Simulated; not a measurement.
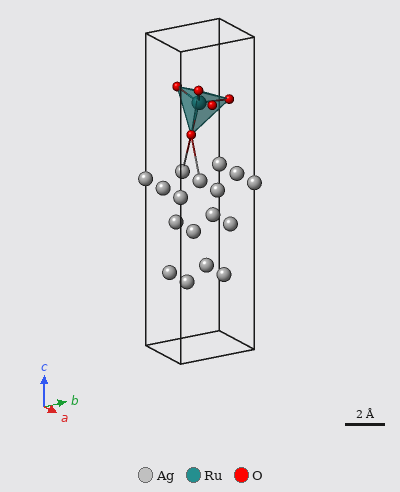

**Figure 1.** The starting structure (polyhedral view of the cell of the calculation, with the vacuum cut short, seen slightly off an axis; polyhedra are completed across the faces of the cell). An atom can appear more than once, as a periodic image.

**Run report: Ag₁₂RuO₄, geometry relaxation (part 1 of 4)**

System: Ag₁₂RuO₄ (slab, 17 atoms in the cell).
Method: DFT PBE+D3(BJ), scalar-relativistic, plane waves, PAW, no spin polarisation.

The structure derives from an entry of the Crystallography Open Database. The input holds or restrains some coordinates. Forces given for the steps count only the free coordinates. It belongs to a series of runs on one base structure; here: 1 RuO4 a cell, tilted, over a bridge Ag-Ag site.

### The input
```yaml
crystal:
  lattice:
    - [5.7606628207, 0.0, 0.0]
    - [-2.8803314104, 4.9888803454, 0.0]
    - [0.0, 0.0, 25.234061497]
  atoms:
    - { symbol: Ag, position: [0.3333333333, 0.1666666667, 0.3170318025] }
    - { symbol: Ag, position: [0.3333333333, 0.6666666667, 0.3170318025] }
    - { symbol: Ag, position: [0.8333333333, 0.1666666667, 0.3170318025] }
    - { symbol: Ag, position: [0.8333333333, 0.6666666667, 0.3170318025] }
    - { symbol: Ag, position: [0.6666666667, 0.3333333333, 0.4109068855] }
    - { symbol: Ag, position: [0.6666666667, 0.8333333333, 0.4109068855] }
    - { symbol: Ag, position: [0.1666666667, 0.3333333333, 0.4109068855] }
    - { symbol: Ag, position: [0.1666666667, 0.8333333333, 0.4109068855] }
    - { symbol: Ag, position: [0.0, 0.5, 0.5048210492] }
    - { symbol: Ag, position: [0.0, 0.0, 0.5048210492] }
    - { symbol: Ag, position: [0.5, 0.5, 0.5048210492] }
    - { symbol: Ag, position: [0.5, 0.0, 0.5048210492] }
    - { symbol: Ru, position: [0.2664335181, 0.5982485331, 0.6557044098] }
    - { symbol: O, position: [0.4099557471, 0.93931356, 0.6584150317] }
    - { symbol: O, position: [0.4555627863, 0.5012278675, 0.6914933374] }
    - { symbol: O, position: [0.25, 0.5, 0.5912122154] }
    - { symbol: O, position: [-0.0498032782, 0.4524616569, 0.6816930918] }
basis:
  ecutwfc: 420
kpoints:
  mp_grid: { grid: [4, 4, 1] }
hamiltonian:
  xc: pbe
  dispersion: d3bj
scf:
  occupations: { method: gaussian, width: 0.1 }
output:
  forces: true
  eigenvalues: true
  write_density: true
  write_potential: true
  elf: true
  volumetric_format: npy
relax:
  adjacent_minimum: "off"
  f_tol: 0.04
  max_steps: 100
  constraints: [{ sites: [0, 1, 2, 3] }]
efield:
  axis: 3
  dipole_correction: true
  ramp_width: 0.04
```

Hardware: 4 threads of AMD EPYC (Zen 4), 16 GiB of memory available, shared host.

Launched with:
```bash
dft run input.yaml --threads 4 --pin off --max-ram 12288MiB --backend cpu --events-out ev --progress --plain --runs-dir out
```

### Output
```
Engine: dft, x86_64-unknown-linux-gnu
Pseudopotentials: kind: paw
Pseudopotential: Ag, paw, valence charge 19, recommended cutoff 420 eV (normal), Ag.paw
Pseudopotential: Ru, paw, valence charge 16, recommended cutoff 420 eV (normal), Ru.paw
Pseudopotential: O, paw, valence charge 6, recommended cutoff 420 eV (normal), O.paw
Functional definition: PBE
  parameter kappa = 0.804
  parameter beta = 0.06672455060314922
  exchange = pbe_x(kappa = kappa, mu = beta*pi^2/3)
  correlation = pbe_c(beta = beta)
Crystal: 17 atoms, lattice volume = 725.208 Å³
Basis set: ecut = 420 eV, 14173 PW (Γ), exchange–correlation on 80×80×360 points (8 copies of the dense FFT grid, shifted against one another)
Bands: 161, of which v1, the nominal top of the filled ones, is band 134 counted from 1 (133 counted from 0)
Symmetry: 1 space group operations
Space group: P1 (ITA 1), of the structure as read, at distance tolerance 9.0e-5 Å
k-points: 10 of 16 (time reversal used)
Non-local potential: Ag, projectors of the file, l = 0: 3, l = 1: 2, l = 2: 2, l = 3: 1
Non-local potential: Ru, projectors of the file, l = 0: 3, l = 1: 2, l = 2: 2, l = 3: 1
Non-local potential: O, projectors of the file, l = 0: 2, l = 1: 2, l = 2: 1
PAW form: soft (Blöchl's): semilocal exchange-correlation on the pseudo side does not see the compensation charge
PAW one-centre angular grid: Ag, 590 points (default); XC on 64 Gauss nodes
PAW one-centre angular grid: Ru, 590 points (default); XC on 64 Gauss nodes
PAW one-centre angular grid: O, 110 points (default); XC on 64 Gauss nodes
Initial density: superposition of atomic densities (neutral atoms: chi_scale 0, normalization atom), corrected by the library's trained network
Initial wavefunctions: pseudopotential atomic-orbital guess
Functional: x = pbe(κ = 0.804, μ = 0.2195149727645171), c = pbe(β = 0.06672455060314922)
SCF iter   1: F=—  HF=-99231.796614 eV  |F-HF|=—  |Δ(HF+E_count)|=         —  Δρ=8.10e-3  dr2=3.41e0  ethr=1.77e-3  p=-0.392 e·Å  D=-9.78e-2 V/Å  ΔV_dip=2.47 eV  dr2_dipole=1.33e0  V_vac-E_F(+/−)=6.77/4.30 eV  ⟨swp⟩=7.6  Hψ=7010  notcnv=0  defer=86
efield: sawtooth ramp at fractional position 0.9843 (placed from the atoms, in the widest stretch of the axis that holds none; the zero of the levels goes with the place), width 0.0400; the density the first Hamiltonian is built on has a dipole p = -0.392 e·Å; the dipole correction subtracts the counter field D = -9.78e-2 V/Å, which shifts the + side's vacuum level by +2.47 eV against the − side's; the planar-averaged density in the ramp window peaks in size at 5.4e-6 e/Å³
preconditioner: auto → LDOS  [insulator: Δε(μ)=0.123 eV  Ē_g=9.263 eV  σ=0.100 eV  W_gap=0.55  n_scr=150 (ndim 8)  ℏωp=17.7 eV  f_vac=0.586  D(μ)=8.81/eV (n_scr^D=52)  ε∞_Penn≈4.6  β→1.0]
SCF iter   2: F=—  HF=-99233.831877 eV  |F-HF|=—  |Δ(HF+E_count)|=    2.04e0  Δρ=4.28e-2  dr2=9.26e1  ethr=1.27e-3  p=-0.155 e·Å  D=-3.86e-2 V/Å  ΔV_dip=0.97 eV  dr2_dipole=3.81e1  V_vac-E_F(+/−)=6.23/5.26 eV  ⟨swp⟩=3.0  Hψ=2843  notcnv=0  defer=185  recentre
SCF iter   3: F=—  HF=-99231.671760 eV  |F-HF|=—  |Δ(HF+E_count)|=    2.16e0  Δρ=5.61e-3  dr2=2.03e0  ethr=1.27e-3  p=-0.360 e·Å  D=-8.97e-2 V/Å  ΔV_dip=2.26 eV  dr2_dipole=9.71e-1  V_vac-E_F(+/−)=6.59/4.32 eV  ⟨swp⟩=2.6  Hψ=2777  notcnv=0  defer=162
SCF iter   4: F=—  HF=-99231.592753 eV  |F-HF|=—  |Δ(HF+E_count)|=   7.90e-2  Δρ=5.48e-3  dr2=1.36e0  ethr=7.59e-4  p=-0.306 e·Å  D=-7.63e-2 V/Å  ΔV_dip=1.92 eV  dr2_dipole=5.66e-1  V_vac-E_F(+/−)=6.32/4.39 eV  ⟨swp⟩=1.4  Hψ=1868  notcnv=0  defer=170
SCF iter   5: F=—  HF=-99231.551900 eV  |F-HF|=—  |Δ(HF+E_count)|=   4.09e-2  Δρ=3.56e-3  dr2=8.39e-1  ethr=5.07e-4  p=-0.298 e·Å  D=-7.43e-2 V/Å  ΔV_dip=1.88 eV  dr2_dipole=4.27e-1  V_vac-E_F(+/−)=6.28/4.40 eV  ⟨swp⟩=1.7  Hψ=2042  notcnv=0  defer=166
SCF iter   6: F=—  HF=-99231.524403 eV  |F-HF|=—  |Δ(HF+E_count)|=   2.75e-2  Δρ=2.54e-3  dr2=4.58e-1  ethr=3.13e-4  p=-0.279 e·Å  D=-6.97e-2 V/Å  ΔV_dip=1.76 eV  dr2_dipole=2.46e-1  V_vac-E_F(+/−)=6.19/4.43 eV  ⟨swp⟩=1.6  Hψ=1652  notcnv=0  defer=152
SCF iter   7: F=—  HF=-99231.532924 eV  |F-HF|=—  |Δ(HF+E_count)|=   8.52e-3  Δρ=2.90e-3  dr2=5.82e-1  ethr=1.71e-4  p=-0.287 e·Å  D=-7.16e-2 V/Å  ΔV_dip=1.81 eV  dr2_dipole=3.10e-1  V_vac-E_F(+/−)=6.22/4.41 eV  ⟨swp⟩=1.0  Hψ=1424  notcnv=0  defer=152
SCF iter   8: F=—  HF=-99231.511685 eV  |F-HF|=—  |Δ(HF+E_count)|=   2.12e-2  Δρ=1.50e-3  dr2=1.41e-1  ethr=1.71e-4  p=-0.263 e·Å  D=-6.56e-2 V/Å  ΔV_dip=1.66 eV  dr2_dipole=7.97e-2  V_vac-E_F(+/−)=6.11/4.45 eV  ⟨swp⟩=1.0  Hψ=1424  notcnv=0  defer=152
SCF iter   9: F=—  HF=-99231.506465 eV  |F-HF|=—  |Δ(HF+E_count)|=   5.22e-3  Δρ=2.42e-4  dr2=4.60e-3  ethr=5.25e-5  p=-0.247 e·Å  D=-6.17e-2 V/Å  ΔV_dip=1.56 eV  dr2_dipole=2.34e-3  V_vac-E_F(+/−)=6.05/4.49 eV  ⟨swp⟩=1.6  Hψ=1878  notcnv=0  defer=146
SCF iter  10: F=—  HF=-99231.506724 eV  |F-HF|=—  |Δ(HF+E_count)|=   2.58e-4  Δρ=1.67e-4  dr2=2.02e-3  ethr=1.72e-6  p=-0.244 e·Å  D=-6.08e-2 V/Å  ΔV_dip=1.53 eV  dr2_dipole=9.79e-6  V_vac-E_F(+/−)=6.04/4.50 eV  ⟨swp⟩=1.5  Hψ=1813  notcnv=0  defer=146
SCF iter  11: F=—  HF=-99231.506761 eV  |F-HF|=—  |Δ(HF+E_count)|=   3.67e-5  Δρ=2.71e-4  dr2=4.99e-3  ethr=7.56e-7  p=-0.245 e·Å  D=-6.10e-2 V/Å  ΔV_dip=1.54 eV  dr2_dipole=2.71e-3  V_vac-E_F(+/−)=6.05/4.51 eV  ⟨swp⟩=1.7  Hψ=1452  notcnv=0  defer=146  recentre
SCF iter  12: F=—  HF=-99231.506744 eV  |F-HF|=—  |Δ(HF+E_count)|=   1.64e-5  Δρ=2.61e-4  dr2=4.70e-3  ethr=7.56e-7  p=-0.241 e·Å  D=-6.00e-2 V/Å  ΔV_dip=1.51 eV  dr2_dipole=1.82e-3  V_vac-E_F(+/−)=6.03/4.52 eV  ⟨swp⟩=1.0  Hψ=1463  notcnv=0  defer=147
SCF iter  13: F=—  HF=-99231.506687 eV  |F-HF|=—  |Δ(HF+E_count)|=   5.71e-5  Δρ=1.52e-4  dr2=1.59e-3  ethr=7.56e-7  p=-0.243 e·Å  D=-6.07e-2 V/Å  ΔV_dip=1.53 eV  dr2_dipole=7.48e-4  V_vac-E_F(+/−)=6.05/4.52 eV  ⟨swp⟩=1.0  Hψ=1481  notcnv=0  defer=148
SCF iter  14: F=—  HF=-99231.506655 eV  |F-HF|=—  |Δ(HF+E_count)|=   3.19e-5  Δρ=3.66e-5  dr2=9.42e-5  ethr=5.95e-7  p=-0.242 e·Å  D=-6.05e-2 V/Å  ΔV_dip=1.53 eV  dr2_dipole=4.60e-5  V_vac-E_F(+/−)=6.04/4.52 eV  ⟨swp⟩=1.0  Hψ=1445  notcnv=0  defer=148
SCF iter  15: F=—  HF=-99231.506655 eV  |F-HF|=—  |Δ(HF+E_count)|=   4.79e-7  Δρ=3.13e-5  dr2=6.29e-5  ethr=3.51e-8  p=-0.242 e·Å  D=-6.04e-2 V/Å  ΔV_dip=1.52 eV  dr2_dipole=2.55e-5  V_vac-E_F(+/−)=6.04/4.52 eV  ⟨swp⟩=1.8  Hψ=1557  notcnv=0  defer=148
SCF iter  16: F=-99231.506627 eV  HF=-99231.506654 eV  |F-HF|=2.72e-5  |Δ(HF+E_count)|=   6.43e-7  Δρ=1.73e-5  dr2=1.94e-5  ethr=1.49e-8  p=-0.242 e·Å  D=-6.04e-2 V/Å  ΔV_dip=1.52 eV  dr2_dipole=8.20e-6  V_vac-E_F(+/−)=6.04/4.52 eV  ⟨swp⟩=22.2  Hψ=15057  notcnv=0
SCF 1 converged in 16 iterations: F = -99231.506627 eV  dr2 = 1.94e-5
  greatest PAW one-centre occupation: 1.000 electrons in one spin orbital (limit 2), on the Ag atom at site 6 (counted from 0), in its partial waves of l = 0
relax step   1: F+E_penalty+E_count = -99231.50662677 eV  Δ(F+E_penalty+E_count) = +0.000e0 eV  max|allowed force component| = 2.152e0 eV/Å  Δτ_max = 0.0000 Å  (16 SCF iters, dr2 threshold 4.00e-5 eV, accepted)
Initial density: handed on by an earlier stage of this run
Initial wavefunctions: those handed on with the density
iter 1 solved again at ethr=6.96e-5 eV; its pass at ethr=3.10e-3 eV (dr2=1.87e-1 eV) is discarded
SCF iter   1: F=—  HF=-99231.621166 eV  |F-HF|=—  |Δ(HF+E_count)|=         —  Δρ=5.52e-3  dr2=2.43e-1  ethr=6.96e-5  p=-0.242 e·Å  D=-6.04e-2 V/Å  ΔV_dip=1.52 eV  dr2_dipole=3.99e-2  V_vac-E_F(+/−)=6.06/4.53 eV  ⟨swp⟩=2.0  Hψ=5538  notcnv=0  defer=163
efield: sawtooth ramp at fractional position 0.9843 (handed on by an earlier solve), width 0.0400; the density the first Hamiltonian is built on has a dipole p = -0.242 e·Å; the dipole correction subtracts the counter field D = -6.04e-2 V/Å, which shifts the + side's vacuum level by +1.52 eV against the − side's; the planar-averaged density in the ramp window peaks in size at 1.2e-6 e/Å³
eigensolver tolerance schedule calibrated: the retry pair's looser diagonalisation under-reported the residual by θ = 0.23 (0.14/decade); ethr = c·dr2/N_el runs at the constant in force after the calibration composes with the one it found (an armed cap, an earlier calibration), c = 5.0e-2
preconditioner: auto → LDOS  [metal: Δε(μ)=0.006 eV  Ē_g=9.137 eV  σ=0.100 eV  W_gap=0.04  n_scr=150 (ndim 8)  ℏωp=17.7 eV  f_vac=0.587  D(μ)=16.89/eV (n_scr^D=94)  β→1.0]
SCF iter   2: F=—  HF=-99231.589887 eV  |F-HF|=—  |Δ(HF+E_count)|=   3.13e-2  Δρ=2.75e-3  dr2=4.57e-2  ethr=4.55e-5  p=-0.236 e·Å  D=-5.88e-2 V/Å  ΔV_dip=1.48 eV  dr2_dipole=3.29e-7  V_vac-E_F(+/−)=6.01/4.53 eV  ⟨swp⟩=2.2  Hψ=2428  notcnv=0  defer=163
SCF iter   3: F=—  HF=-99231.580002 eV  |F-HF|=—  |Δ(HF+E_count)|=   9.89e-3  Δρ=9.60e-4  dr2=8.22e-3  ethr=8.54e-6  p=-0.235 e·Å  D=-5.86e-2 V/Å  ΔV_dip=1.48 eV  dr2_dipole=1.21e-3  V_vac-E_F(+/−)=6.00/4.52 eV  ⟨swp⟩=3.0  Hψ=2821  notcnv=0  defer=163
SCF iter   4: F=—  HF=-99231.579007 eV  |F-HF|=—  |Δ(HF+E_count)|=   9.95e-4  Δρ=3.03e-4  dr2=8.96e-4  ethr=1.54e-6  p=-0.236 e·Å  D=-5.89e-2 V/Å  ΔV_dip=1.49 eV  dr2_dipole=9.99e-5  V_vac-E_F(+/−)=6.00/4.52 eV  ⟨swp⟩=2.0  Hψ=2318  notcnv=0  defer=163
SCF iter   5: F=—  HF=-99231.578946 eV  |F-HF|=—  |Δ(HF+E_count)|=   6.15e-5  Δρ=1.34e-4  dr2=1.73e-4  ethr=1.68e-7  p=-0.236 e·Å  D=-5.89e-2 V/Å  ΔV_dip=1.49 eV  dr2_dipole=1.46e-5  V_vac-E_F(+/−)=6.00/4.52 eV  ⟨swp⟩=2.0  Hψ=2291  notcnv=0  defer=163
SCF iter   6: F=-99231.578944 eV  HF=-99231.578965 eV  |F-HF|=2.11e-5  |Δ(HF+E_count)|=   1.94e-5  Δρ=6.88e-5  dr2=5.66e-5  ethr=1.87e-8  p=-0.236 e·Å  D=-5.89e-2 V/Å  ΔV_dip=1.49 eV  dr2_dipole=1.71e-6  V_vac-E_F(+/−)=6.00/4.51 eV  ⟨swp⟩=21.7  Hψ=16515  notcnv=0
SCF 2 converged in 6 iterations: F = -99231.578944 eV  dr2 = 5.66e-5
[... from here on the iterations of each SCF are left out, up to the last one ...]
relax step   2: F+E_penalty+E_count = -99231.57894391 eV  Δ(F+E_penalty+E_count) = -7.232e-2 eV  max|allowed force component| = 7.170e-1 eV/Å  Δτ_max = 0.1912 Å  (6 SCF iters, dr2 threshold 1.00e-4 eV, accepted)
[... from here on the SCF iterations and repeated set-up lines of each step are left out, up to the last step ...]
SCF 3 converged in 7 iterations: F = -99231.632175 eV  dr2 = 2.01e-5
relax step   3: F+E_penalty+E_count = -99231.63217523 eV  Δ(F+E_penalty+E_count) = -5.323e-2 eV  max|allowed force component| = 2.257e-1 eV/Å  Δτ_max = 0.1952 Å  (7 SCF iters, dr2 threshold 3.21e-5 eV, accepted)
SCF 4 converged in 8 iterations: F = -99231.683487 eV  dr2 = 4.50e-6
relax step   4: F+E_penalty+E_count = -99231.68348700 eV  Δ(F+E_penalty+E_count) = -5.131e-2 eV  max|allowed force component| = 2.289e-1 eV/Å  Δτ_max = 0.1950 Å  (8 SCF iters, dr2 threshold 5.05e-6 eV, accepted)
SCF 5 converged in 8 iterations: F = -99231.740613 eV  dr2 = 4.33e-6
relax step   5: F+E_penalty+E_count = -99231.74061265 eV  Δ(F+E_penalty+E_count) = -5.713e-2 eV  max|allowed force component| = 2.055e-1 eV/Å  Δτ_max = 0.1919 Å  (8 SCF iters, dr2 threshold 5.19e-6 eV, accepted)
SCF 6 converged in 7 iterations: F = -99231.807025 eV  dr2 = 1.71e-5
relax step   6: F+E_penalty+E_count = -99231.80702458 eV  Δ(F+E_penalty+E_count) = -6.641e-2 eV  max|allowed force component| = 2.656e-1 eV/Å  Δτ_max = 0.1951 Å  (7 SCF iters, dr2 threshold 3.40e-5 eV, accepted)
SCF 7 converged in 7 iterations: F = -99231.882646 eV  dr2 = 1.47e-5
relax step   7: F+E_penalty+E_count = -99231.88264589 eV  Δ(F+E_penalty+E_count) = -7.562e-2 eV  max|allowed force component| = 3.138e-1 eV/Å  Δτ_max = 0.1978 Å  (7 SCF iters, dr2 threshold 5.68e-5 eV, accepted)
SCF 8 converged in 7 iterations: F = -99231.956790 eV  dr2 = 1.57e-5
relax step   8: F+E_penalty+E_count = -99231.95679001 eV  Δ(F+E_penalty+E_count) = -7.414e-2 eV  max|allowed force component| = 2.905e-1 eV/Å  Δτ_max = 0.1989 Å  (7 SCF iters, dr2 threshold 9.85e-5 eV, accepted)
SCF 9 converged in 8 iterations: F = -99232.001754 eV  dr2 = 4.92e-6
relax step   9: F+E_penalty+E_count = -99232.00175407 eV  Δ(F+E_penalty+E_count) = -4.496e-2 eV  max|allowed force component| = 1.343e-1 eV/Å  Δτ_max = 0.1948 Å  (8 SCF iters, dr2 threshold 7.23e-5 eV, accepted)
SCF 10 converged in 11 iterations: F = -99232.022641 eV  dr2 = 3.91e-8
relax step  10: F+E_penalty+E_count = -99232.02264087 eV  Δ(F+E_penalty+E_count) = -2.089e-2 eV  max|allowed force component| = 1.470e-1 eV/Å  Δτ_max = 0.2000 Å  (11 SCF iters, dr2 threshold 3.86e-6 eV, accepted)
SCF 11 converged in 6 iterations: F = -99232.026637 eV  dr2 = 4.11e-6
relax step  11: F+E_penalty+E_count = -99232.02663717 eV  Δ(F+E_penalty+E_count) = -3.996e-3 eV  max|allowed force component| = 2.306e-2 eV/Å  Δτ_max = 0.0743 Å  (6 SCF iters, dr2 threshold 4.62e-6 eV, accepted)
SCF 12 converged in 7 iterations: F = -99232.026640 eV  dr2 = 9.49e-10
relax step  12: F+E_penalty+E_count = -99232.02664003 eV  Δ(F+E_penalty+E_count) = -2.856e-6 eV  max|allowed force component| = 2.268e-2 eV/Å  Δτ_max = 0.0000 Å  (7 SCF iters, accepted)
SCF 13 converged in 9 iterations: F = -99232.028494 eV  dr2 = 9.66e-8
relax step  13: F+E_penalty+E_count = -99232.02849355 eV  Δ(F+E_penalty+E_count) = -1.854e-3 eV  max|allowed force component| = 5.903e-2 eV/Å  Δτ_max = 0.1042 Å  (9 SCF iters, accepted)
SCF 14 converged in 9 iterations: F = -99232.030888 eV  dr2 = 8.71e-7
relax step  14: F+E_penalty+E_count = -99232.03088842 eV  Δ(F+E_penalty+E_count) = -2.395e-3 eV  max|allowed force component| = 1.510e-1 eV/Å  Δτ_max = 0.1956 Å  (9 SCF iters, dr2 threshold 3.37e-6 eV, accepted)
SCF 15 converged in 5 iterations: F = -99232.032808 eV  dr2 = 1.76e-5
relax step  15: F+E_penalty+E_count = -99232.03280771 eV  Δ(F+E_penalty+E_count) = -1.919e-3 eV  max|allowed force component| = 1.799e-1 eV/Å  Δτ_max = 0.1098 Å  (5 SCF iters, dr2 threshold 2.28e-5 eV, accepted)
SCF 16 converged in 6 iterations: F = -99232.035559 eV  dr2 = 1.74e-5
relax step  16: F+E_penalty+E_count = -99232.03555926 eV  Δ(F+E_penalty+E_count) = -2.752e-3 eV  max|allowed force component| = 2.346e-1 eV/Å  Δτ_max = 0.1376 Å  (6 SCF iters, dr2 threshold 3.24e-5 eV, accepted)
SCF 17 converged in 6 iterations: F = -99232.038486 eV  dr2 = 3.15e-5
relax step  17: F+E_penalty+E_count = -99232.03848622 eV  Δ(F+E_penalty+E_count) = -2.927e-3 eV  max|allowed force component| = 3.403e-1 eV/Å  Δτ_max = 0.1665 Å  (6 SCF iters, dr2 threshold 5.50e-5 eV, accepted)
SCF 18 converged in 6 iterations: F = -99232.043902 eV  dr2 = 3.59e-5
relax step  18: F+E_penalty+E_count = -99232.04390196 eV  Δ(F+E_penalty+E_count) = -5.416e-3 eV  max|allowed force component| = 3.587e-1 eV/Å  Δτ_max = 0.1467 Å  (6 SCF iters, dr2 threshold 1.00e-4 eV, accepted)
SCF 19 converged in 6 iterations: F = -99232.049088 eV  dr2 = 6.00e-5
relax step  19: F+E_penalty+E_count = -99232.04908835 eV  Δ(F+E_penalty+E_count) = -5.186e-3 eV  max|allowed force component| = 4.706e-1 eV/Å  Δτ_max = 0.1895 Å  (6 SCF iters, dr2 threshold 1.00e-4 eV, accepted)
SCF 20 converged in 6 iterations: F = -99232.059333 eV  dr2 = 4.45e-5
relax step  20: F+E_penalty+E_count = -99232.05933329 eV  Δ(F+E_penalty+E_count) = -1.024e-2 eV  max|allowed force component| = 3.714e-1 eV/Å  Δτ_max = 0.1680 Å  (6 SCF iters, dr2 threshold 1.00e-4 eV, accepted)
SCF 21 converged in 7 iterations: F = -99232.063527 eV  dr2 = 1.98e-5
relax step  21: F+E_penalty+E_count = -99232.06352710 eV  Δ(F+E_penalty+E_count) = -4.194e-3 eV  max|allowed force component| = 1.923e-1 eV/Å  Δτ_max = 0.1581 Å  (7 SCF iters, dr2 threshold 8.59e-5 eV, accepted)
SCF 22 converged in 8 iterations: F = -99232.077725 eV  dr2 = 1.20e-6
relax step  22: F+E_penalty+E_count = -99232.07772454 eV  Δ(F+E_penalty+E_count) = -1.420e-2 eV  max|allowed force component| = 6.411e-2 eV/Å  Δτ_max = 0.1908 Å  (8 SCF iters, dr2 threshold 9.92e-6 eV, accepted)
SCF 23 converged in 11 iterations: F = -99232.086860 eV  dr2 = 1.91e-8
relax step  23: F+E_penalty+E_count = -99232.08686003 eV  Δ(F+E_penalty+E_count) = -9.135e-3 eV  max|allowed force component| = 5.405e-1 eV/Å  Δτ_max = 0.1950 Å  (11 SCF iters, accepted)
SCF 24 converged in 6 iterations: F = -99232.093322 eV  dr2 = 2.29e-5
relax step  24: F+E_penalty+E_count = -99232.09332171 eV  Δ(F+E_penalty+E_count) = -6.462e-3 eV  max|allowed force component| = 8.427e-1 eV/Å  Δτ_max = 0.1962 Å  (6 SCF iters, dr2 threshold 3.25e-5 eV, accepted)
SCF 25 converged in 5 iterations: F = -99232.111723 eV  dr2 = 6.02e-5
relax step  25: F+E_penalty+E_count = -99232.11172250 eV  Δ(F+E_penalty+E_count) = -1.840e-2 eV  max|allowed force component| = 2.921e-1 eV/Å  Δτ_max = 0.0669 Å  (5 SCF iters, dr2 threshold 1.00e-4 eV, accepted)
SCF 26 converged in 7 iterations: F = -99232.123219 eV  dr2 = 9.75e-6
relax step  26: F+E_penalty+E_count = -99232.12321861 eV  Δ(F+E_penalty+E_count) = -1.150e-2 eV  max|allowed force component| = 1.354e-1 eV/Å  Δτ_max = 0.1139 Å  (7 SCF iters, dr2 threshold 1.03e-5 eV, accepted)
SCF 27 converged in 8 iterations: F = -99232.127620 eV  dr2 = 2.04e-6
relax step  27: F+E_penalty+E_count = -99232.12761985 eV  Δ(F+E_penalty+E_count) = -4.401e-3 eV  max|allowed force component| = 8.847e-2 eV/Å  Δτ_max = 0.1426 Å  (8 SCF iters, dr2 threshold 2.20e-6 eV, accepted)
SCF 28 converged in 8 iterations: F = -99232.128684 eV  dr2 = 3.89e-7
```
